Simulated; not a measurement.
# CH6AlNO: vertical ionisation energy

How much energy removes an electron from CH6AlNO at fixed geometry? The cation is run at each level and the neutral's energy taken from earlier runs.

Method: unrestricted cation, the program's frozen cores in correlated methods; program: unnamed code, Gaussian basis.

Levels to be run: UKS PBE-D4/def2-TZVPP; UKS r2SCAN-D4/def2-TZVPP; UKS PBE0-D4/def2-TZVPP; UKS B3LYP-D4/def2-TZVPP; UKS wB97X-V/def2-TZVPP; UKS wB97M-V/def2-TZVPP; UKS B2PLYP/def2-TZVPP; UHF-CCSD(T)/def2-TZVPP; UHF-MP2/def2-QZVPP; extrapolation to the limit; then −ε(HOMO) from the neutral's earlier runs with LDA (SPW92), PBE-D4, revPBE-D4, BLYP-D4, r2SCAN-D4, B97M-V, PBE0-D4, B3LYP-D4, r2SCANh-D4, r2SCAN0-D4, HSE06-D4, BHLYP-D4, CAM-B3LYP-D4, LC-ωPBE, ωB97X-V, ωB97M-V.

**1. The relaxed structure**

An earlier PBE0-D4 in a triple-zeta def2 set relaxation fixed the geometry.

SMILES `[CH3][Al]([NH2])[OH]`, 10 atoms, charge 0, spin multiplicity 1.

Atoms are counted from 1 here; the program's logs count them from 0.

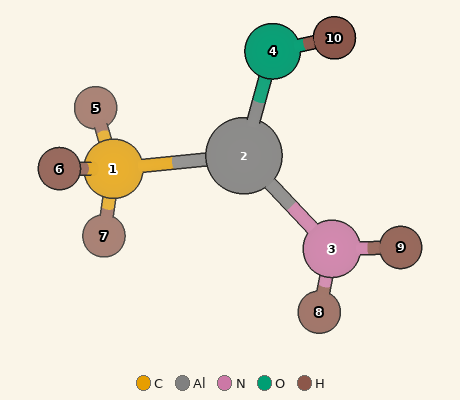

The structure; carbon amber, aluminium grey, nitrogen pink, oxygen teal, hydrogen brown; atoms are numbered from 1 in the order of the file.

**2. Cation, UKS PBE-D4/def2-TZVPP**

in.yaml reads:

```yaml
crystal:
  periodic: [false, false, false]
  atoms:
    - {symbol: C, position_ang: [-1.256264, 1.059351, -0.079900]}
    - {symbol: Al, position_ang: [0.360053, -0.011776, -0.153932]}
    - {symbol: N, position_ang: [0.497477, -1.553413, 0.706759]}
    - {symbol: O, position_ang: [1.665826, 0.571508, -1.074407]}
    - {symbol: H, position_ang: [-1.627816, 1.276864, -1.085262]}
    - {symbol: H, position_ang: [-1.064748, 2.023639, 0.399944]}
    - {symbol: H, position_ang: [-2.058001, 0.565591, 0.474656]}
    - {symbol: H, position_ang: [-0.239849, -1.950770, 1.265797]}
    - {symbol: H, position_ang: [1.301333, -2.159042, 0.719485]}
    - {symbol: H, position_ang: [2.504890, 0.126749, -1.170141]}
basis:
  gaussian: {orbitals: def2-TZVPP}
total_charge: 1
magnetization: {spin_polarized: true, initial_magnetization: 1}
hamiltonian: {xc: pbe, dispersion: d4}
```

Launch:

```sh
$ dft run in.yaml --threads 2 --pin off --events-out ev --progress --plain --max-ram 32768MiB --backend cpu
```

What it wrote:

```text
Functional definition: PBE
  name "PBE"
  cite "Perdew, Burke & Ernzerhof, Phys. Rev. Lett. 77, 3865 (1996) doi:10.1103/PhysRevLett.77.3865"
  parent pbe
  parameter kappa = 0.804
  parameter beta = 0.06672455060314922
  exchange = pbe_x(kappa = kappa, mu = beta*pi^2/3)
  correlation = pbe_c(beta = beta)
1109 factors; their error is unknown
mean field evaluation 1: about -11223.6531 eV, gradient 9.2e1 eV
mean field evaluation 2: about -11076.2644 eV, gradient 1.6e2 eV
mean field evaluation 4: about -11249.5823 eV, gradient 3.1e1 eV
mean field evaluation 8: about -11254.3003 eV, gradient 1.2e1 eV
mean field evaluation 16: about -11255.2913 eV, gradient 9.5e-1 eV
mean field evaluation 32: about -11255.0634 eV, gradient 6.9e0 eV
mean field evaluation 64: about -11253.4148 eV, gradient 7.2e0 eV
mean field -11255.32796228 eV, -413.6256734785 hartree, gradient 3.2e-5 eV, S^2 0.754252; 10 other end points of the search recorded, 0 dependent functions left out
reference -11255.32800364 eV, -413.6256749984 hartree; 20, 19 occupied and 199, 200 virtual orbitals, 1109 factors
Total energy: -11255.45845055 eV, -413.6304688338 hartree
```

It took 25 s on 2 threads, shared host; peak memory 0.6 GiB.

The neutral molecule at this level: -11264.8433 eV. Difference: 9.385 eV. ⟨S²⟩ = 0.754.

**3. Cation, UKS r2SCAN-D4/def2-TZVPP**

in.yaml: that of step 2 with these lines changed.

```diff
@@ -17,2 +17,2 @@
 magnetization: {spin_polarized: true, initial_magnetization: 1}
-hamiltonian: {xc: pbe, dispersion: d4}
+hamiltonian: {xc: r2scan, dispersion: d4}
```

Same command.

What it wrote, shortened:

```text
Functional definition: r2SCAN
  name "r2SCAN"
  cite "Furness, Kaplan, Ning, Perdew & Sun, J. Phys. Chem. Lett. 11, 8208 (2020) doi:10.1021/acs.jpclett.0c02405"
  cite "Furness, Kaplan, Ning, Perdew & Sun, J. Phys. Chem. Lett. 11, 9248 (2020) doi:10.1021/acs.jpclett.0c03077"
  parent r2scan
[...]
1109 factors; their error is unknown
[...]
mean field -11261.42957940 eV, -413.8499037719 hartree, gradient 2.2e-5 eV, S^2 0.759271; 5 other end points of the search recorded, 0 dependent functions left out
reference -11261.42959413 eV, -413.8499043131 hartree; 20, 19 occupied and 199, 200 virtual orbitals, 1109 factors
Total energy: -11261.46183350 eV, -413.8510890883 hartree
```

It took 31 s on 2 threads, shared host; peak memory 0.62 GiB.

The neutral molecule at this level: -11270.9355 eV. Difference: 9.474 eV. ⟨S²⟩ = 0.759.

**4. Cation, UKS PBE0-D4/def2-TZVPP**

in.yaml: that of step 3 with these lines changed.

```diff
@@ -17,2 +17,2 @@
 magnetization: {spin_polarized: true, initial_magnetization: 1}
-hamiltonian: {xc: r2scan, dispersion: d4}
+hamiltonian: {xc: pbe0, dispersion: d4}
```

Same command.

What it wrote, shortened:

```text
Functional definition: PBE0
  name "PBE0"
  cite "Adamo & Barone, J. Chem. Phys. 110, 6158 (1999) doi:10.1063/1.478522"
  cite "Perdew, Burke & Ernzerhof, Phys. Rev. Lett. 77, 3865 (1996) doi:10.1103/PhysRevLett.77.3865"
  parent pbe
[...]
1140 factors; their error is unknown
[...]
mean field -11256.00136637 eV, -413.6504206224 hartree, gradient 7.2e-6 eV, S^2 0.757881; 7 other end points of the search recorded, 0 dependent functions left out
reference -11256.00139711 eV, -413.6504217519 hartree; 20, 19 occupied and 199, 200 virtual orbitals, 1140 factors
Total energy: -11256.11177677 eV, -413.6544781296 hartree
```

It took 31 s on 2 threads, shared host; peak memory 0.82 GiB.

The neutral molecule at this level: -11265.7715 eV. Difference: 9.660 eV. ⟨S²⟩ = 0.758.

**5. Cation, UKS B3LYP-D4/def2-TZVPP**

in.yaml: that of step 4 with these lines changed.

```diff
@@ -17,2 +17,2 @@
 magnetization: {spin_polarized: true, initial_magnetization: 1}
-hamiltonian: {xc: pbe0, dispersion: d4}
+hamiltonian: {xc: {name: B3LYP}, dispersion: d4}
```

Launched as before.

What it wrote, shortened:

```text
Functional definition: B3LYP
  name "B3LYP"
  cite "Stephens, Devlin, Chabalowski & Frisch, J. Phys. Chem. 98, 11623 (1994) doi:10.1021/j100096a001"
  cite "Becke, Phys. Rev. A 38, 3098 (1988) doi:10.1103/PhysRevA.38.3098"
  cite "Lee, Yang & Parr, Phys. Rev. B 37, 785 (1988) doi:10.1103/PhysRevB.37.785"
  cite "Vosko, Wilk & Nusair, Can. J. Phys. 58, 1200 (1980) doi:10.1139/p80-159"
[...]
1133 factors; their error is unknown
[...]
mean field -11265.31096641 eV, -413.9925421137 hartree, gradient 1.5e-5 eV, S^2 0.758474; 5 other end points of the search recorded, 0 dependent functions left out
reference -11265.31121678 eV, -413.9925513144 hartree; 20, 19 occupied and 199, 200 virtual orbitals, 1133 factors
Total energy: -11265.52104640 eV, -414.0002624107 hartree
```

Wall time 28 s (2 threads, shared host); peak memory 0.63 GiB.

The neutral molecule at this level: -11275.2465 eV. Difference: 9.725 eV. ⟨S²⟩ = 0.758.

**6. Cation, UKS wB97X-V/def2-TZVPP**

in.yaml: that of step 5 with these lines changed.

```diff
@@ -17,2 +17,2 @@
 magnetization: {spin_polarized: true, initial_magnetization: 1}
-hamiltonian: {xc: {name: B3LYP}, dispersion: d4}
+hamiltonian: {xc: {name: wB97X-V}}
```

Same command.

What it wrote, shortened:

```text
Functional definition: wB97X-V
  name "wB97X-V"
  cite "Mardirossian & Head-Gordon, Phys. Chem. Chem. Phys. 16, 9904 (2014) doi:10.1039/C3CP54374A"
  cite "Becke, J. Chem. Phys. 107, 8554 (1997) doi:10.1063/1.475007"
  cite "Vydrov & Van Voorhis, J. Chem. Phys. 133, 244103 (2010) doi:10.1063/1.3521275"
[...]
      + integral(e_c_pw_opposite_spin*poly(b97_u_opposite, cos0, cos1)) + vv10(b, c)
1128 factors; their error is unknown
285 factors; integrals over basis functions are off by at most 1.2e-5 eV
[...]
mean field -11261.67788183 eV, -413.8590287179 hartree, gradient 1.4e-5 eV, S^2 0.753726; 2 other end points of the search recorded, 0 dependent functions left out
reference -11261.67787981 eV, -413.8590286437 hartree; 20, 19 occupied and 199, 200 virtual orbitals, 1128 factors
Total energy: -11261.67787981 eV, -413.8590286437 hartree
```

Run time: 31 s. Hardware: 2 threads, shared host; peak memory 0.81 GiB.

The neutral molecule at this level: -11271.5094 eV. Difference: 9.831 eV. ⟨S²⟩ = 0.754.

**7. Cation, UKS wB97M-V/def2-TZVPP**

in.yaml: that of step 6 with these lines changed.

```diff
@@ -17,2 +17,2 @@
 magnetization: {spin_polarized: true, initial_magnetization: 1}
-hamiltonian: {xc: {name: wB97X-V}}
+hamiltonian: {xc: {name: wB97M-V}}
```

Same command.

What it wrote, shortened:

```text
Functional definition: wB97M-V
  name "wB97M-V"
  cite "Mardirossian & Head-Gordon, J. Chem. Phys. 144, 214110 (2016) doi:10.1063/1.4952647"
  cite "Becke, J. Chem. Phys. 107, 8554 (1997) doi:10.1063/1.475007"
  cite "Vydrov & Van Voorhis, J. Chem. Phys. 133, 244103 (2010) doi:10.1063/1.3521275"
  # Of w^i u^j: cxij and so on, Table III.
[...]
  gx(w, u) = 1 - cx + cx01*u + cx10*w
  gss(w, u) = css00 + css04*u^4 + css10*w + css20*w^2 + css43*w^4*u^3
  gos(w, u) = cos00 + cos10*w + (cos20 + cos21*u)*w^2 + (cos60 + cos61*u)*w^6
[...]
      + integral(e_c_pw_mod_opposite_spin*gos(b97_w_opposite, b97_u_opposite)) + vv10(b, c)
1112 factors; their error is unknown
285 factors; integrals over basis functions are off by at most 1.2e-5 eV
[...]
mean field -11261.96492707 eV, -413.8695774359 hartree, gradient 2.6e-5 eV, S^2 0.754039; 2 other end points of the search recorded, 0 dependent functions left out
reference -11261.96497686 eV, -413.8695792655 hartree; 20, 19 occupied and 199, 200 virtual orbitals, 1112 factors
Total energy: -11261.96497686 eV, -413.8695792655 hartree
```

Wall time 42 s (2 threads, shared host); peak memory 0.88 GiB.

The neutral molecule at this level: -11271.7860 eV. Difference: 9.821 eV. ⟨S²⟩ = 0.754.

**8. Cation, UKS B2PLYP (frozen core)/def2-TZVPP**

in.yaml: that of step 7 with these lines changed.

```diff
@@ -17,2 +17,2 @@
 magnetization: {spin_polarized: true, initial_magnetization: 1}
-hamiltonian: {xc: {name: wB97M-V}}
+hamiltonian: {xc: {name: B2PLYP}}
```

The command is unchanged.

What it wrote, shortened:

```text
Functional definition: B2PLYP
  name "B2PLYP"
  cite "Grimme, J. Chem. Phys. 124, 034108 (2006) doi:10.1063/1.2148954"
  cite "Becke, Phys. Rev. A 38, 3098 (1988) doi:10.1103/PhysRevA.38.3098"
  cite "Lee, Yang & Parr, Phys. Rev. B 37, 785 (1988) doi:10.1103/PhysRevB.37.785"
[...]
1289 factors; integrals over basis functions are off by at most 1.1e-3 eV
[...]
mean field -11251.87872107 eV, -413.4989162019 hartree, gradient 5.9e-6 eV, S^2 0.755164; 2 other end points of the search recorded, 0 dependent functions left out
8 core orbitals not correlated: weight in the atoms' cores, before any rotation towards them, 1.000 or more for the frozen orbitals, at most 0.000 for the correlated occupied ones
reference -11251.87887960 eV, -413.4989220280 hartree; 12, 11 occupied and 199, 200 virtual orbitals, 1289 factors
second order -21.70829115 eV of doubles, -0.00000000 eV of singles
Total energy: -11257.74011821 eV, -413.7143185740 hartree
```

It took 26 s on 2 threads, shared host; peak memory 0.73 GiB.

The neutral molecule at this level: -11267.5020 eV. Difference: 9.762 eV. ⟨S²⟩ = 0.755.

**9. Cation, UHF-CCSD(T)/def2-TZVPP**

in.yaml: that of step 8 with these lines changed.

```diff
@@ -17,2 +17,3 @@
 magnetization: {spin_polarized: true, initial_magnetization: 1}
-hamiltonian: {xc: {name: B2PLYP}}
+correlation: {method: ccsd_t}
+scf: {omitted_lower_state_checks: [cluster_reference]}
```

Launch:

```sh
$ dft run in.yaml --threads 2 --pin off --events-out ev --progress --plain --max-ram 32768MiB --backend cuda --devices 0, --max-vram 18GiB
```

What it wrote, shortened:

```text
Functional definition: HF
  name "HF"
  cite "Fock, Z. Phys. 61, 126 (1930) doi:10.1007/BF01340294"
  parent pbe
[...]
1289 factors; integrals over basis functions are off by at most 1.1e-3 eV
[...]
mean field -11224.17149876 eV, -412.4806945626 hartree, gradient 2.0e-6 eV, S^2 0.758453; 4 other end points of the search recorded, 0 dependent functions left out
8 core orbitals not correlated: weight in the atoms' cores, before any rotation towards them, 1.000 or more for the frozen orbitals, at most 0.000 for the correlated occupied ones
reference -11224.17149876 eV, -412.4806945626 hartree; 12, 11 occupied and 199, 200 virtual orbitals, 1289 factors
second order -17.96813283 eV of doubles, -0.00000000 eV of singles
cycle   1  -18.46163711 eV  change   -4.9e-1 eV  update   8.8e-2
[...]
cycle  13  -18.95844723 eV  change   -8.7e-6 eV  update   2.4e-5
perturbative correction -0.64524792 eV, -0.0237124235 hartree
Total energy: -11243.77519390 eV, -413.2011170714 hartree
Checks for a lower state left out: cluster_reference
```

It took 7.5 s on 1 × H100 (card shared with other runs) with 2 threads, shared host; peak host memory 0.81 GiB.

Less the neutral's -11253.5538 eV (earlier run), this gives 9.779 eV. ⟨S²⟩ = 0.758. T1 = 0.016 (report).

**10. Cation, UHF-MP2/def2-QZVPP**

in.yaml: that of step 9 with these lines changed.

```diff
@@ -14,6 +14,6 @@
 basis:
-  gaussian: {orbitals: def2-TZVPP}
+  gaussian: {orbitals: "def2-QZVPP.json"}
 total_charge: 1
 magnetization: {spin_polarized: true, initial_magnetization: 1}
-correlation: {method: ccsd_t}
+correlation: {method: mp2}
 scf: {omitted_lower_state_checks: [cluster_reference]}
```

Launched as before.

What it wrote, shortened:

```text
Functional definition: HF
  name "HF"
  cite "Fock, Z. Phys. 61, 126 (1930) doi:10.1007/BF01340294"
  parent pbe
[...]
2505 factors; integrals over basis functions are off by at most 9.1e-4 eV
[...]
mean field -11224.59554036 eV, -412.4962778041 hartree, gradient 2.4e-6 eV, S^2 0.758538; 4 other end points of the search recorded, 0 dependent functions left out
8 core orbitals not correlated: weight in the atoms' cores, before any rotation towards them, 1.000 or more for the frozen orbitals, at most 0.000 for the correlated occupied ones
reference -11224.59554036 eV, -412.4962778041 hartree; 12, 11 occupied and 401, 402 virtual orbitals, 2505 factors
second order -19.31483222 eV of doubles, -0.00000000 eV of singles
Total energy: -11243.91037258 eV, -413.2060847961 hartree
Checks for a lower state left out: cluster_reference
```

It took 10 s on 1 × H100 (card shared with other runs) with 2 threads, shared host; peak host memory 0.96 GiB.

**11. From triple and quadruple zeta to the limit**

No new run: Hartree-Fock is extrapolated as exp(−7.88√X) and correlation as X^−2.97, with X = 3 and 4; only MP2 was run in the larger set, so CCSD(T) minus MP2 is added from the smaller one.

| level | energy at the limit (eV) |
| --- | --- |
| HF | -11224.6539 |
| MP2 | -11244.9663 |
| CCSD | -11245.9566 |
| CCSD(T) | -11246.6019 |

The neutral's limit, from its own earlier runs, is -11256.5778 eV in the additive form (MP2 limit plus CCSD(T) minus MP2 in triple zeta), in which the cation has -11246.6019 eV.

**12. Ionisation energies side by side**

Differences are taken before rounding.

| method | ionisation energy (eV) | from CCSD(T)/CBS (eV) | time |
| --- | --- | --- | --- |
| PBE-D4 | 9.38 | -0.59 | 30 s |
| r2SCAN-D4 | 9.47 | -0.50 | 38 s |
| PBE0-D4 | 9.66 | -0.32 | 36 s |
| B3LYP-D4 | 9.73 | -0.25 | 34 s |
| ωB97X-V | 9.83 | -0.14 | 42 s |
| ωB97M-V | 9.82 | -0.15 | 58 s |
| B2PLYP | 9.76 | -0.21 | 36 s |
| HF/def2-TZVPP | 8.35 | -1.63 |  |
| MP2/def2-TZVPP | 9.92 | -0.05 |  |
| CCSD/def2-TZVPP | 9.70 | -0.28 |  |
| CCSD(T)/def2-TZVPP | 9.78 | -0.20 | 12 s (GPU) |
| CCSD(T)/CBS | 9.98 | 0 | 39 s (GPU) |

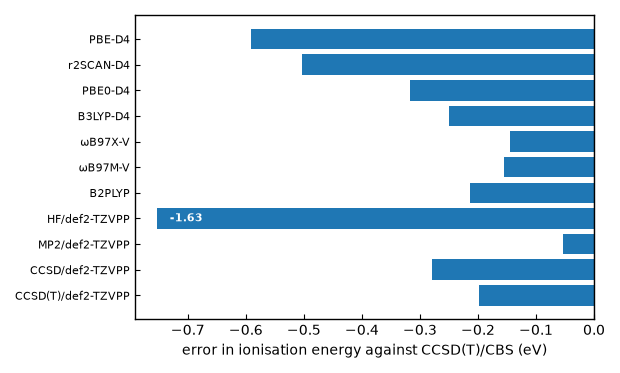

Deviations from CCSD(T)/CBS, method by method. Bars with a number in them are cut short.

Some runs used a GPU and others CPU threads alone; cost is compared among the CPU runs only.

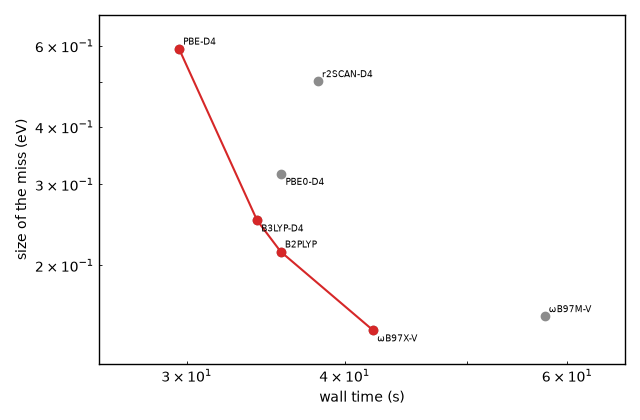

Accuracy for the time spent; red marks the levels that beat every quicker one drawn. Times are from a shared host.

Times add the cation's run and the neutral's; HF, MP2 and CCSD come out of the CCSD(T) runs.

Orbital estimates, from the neutral's runs:

| functional | −ε(HOMO) (eV) | by energy difference (eV) |
| --- | --- | --- |
| LDA (SPW92) | 6.02 |  |
| PBE-D4 | 5.84 | 9.38 |
| revPBE-D4 | 5.77 |  |
| BLYP-D4 | 5.72 |  |
| r2SCAN-D4 | 6.14 | 9.47 |
| B97M-V | 6.17 |  |
| PBE0-D4 | 7.27 | 9.66 |
| B3LYP-D4 | 7.02 | 9.73 |
| r2SCANh-D4 | 6.68 |  |
| r2SCAN0-D4 | 7.49 |  |
| HSE06-D4 | 6.86 |  |
| BHLYP-D4 | 8.62 |  |
| CAM-B3LYP-D4 | 8.75 |  |
| LC-ωPBE | 10.21 |  |
| ωB97X-V | 9.79 | 9.83 |
| ωB97M-V | 9.69 | 9.82 |

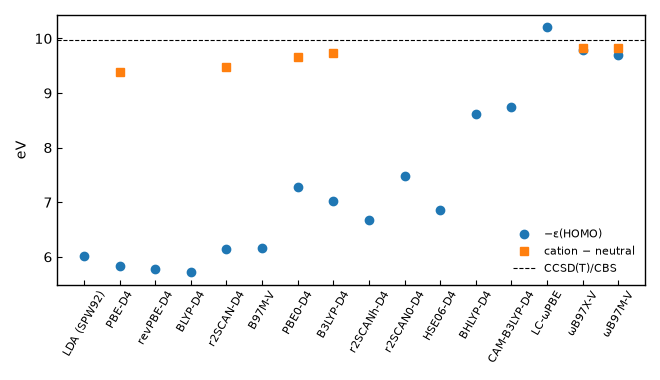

Orbital estimates and energy differences by functional.

**13. Outcome**

| quantity | value |
| --- | --- |
| ionisation energy, CCSD(T)/CBS | 9.98 eV |
| nearest functional by difference | ωB97X-V (-0.14 eV) |
| nearest −ε(HOMO) | ωB97X-V (-0.18 eV) |
| −ε(HOMO) of PBE | 5.84 eV |
| T1 of the cation | 0.016 |

By cation minus neutral, the functionals miss by 0.59 eV at most. −ε(HOMO) of PBE misses by 4.1 eV, since self-interaction lifts the level. Among orbital estimates ωB97X-V comes nearest. Hartree-Fock falls 1.63 eV short, as the neutral has more correlation energy than the cation. The cation may have settled in a state other than its lowest; no search over hole states beyond the program's own was made.

For cost: ωB97X-V gets within 0.14 eV in 42 s; the quickest level in the cost chart, PBE-D4, takes 30 s and misses by 0.59 eV.

Hardware used for the timed runs behind this: 2 threads (processor not recorded), plus one NVIDIA H100 GPU for 2 of the runs. Some GPUs were shared, and the program was a development build.
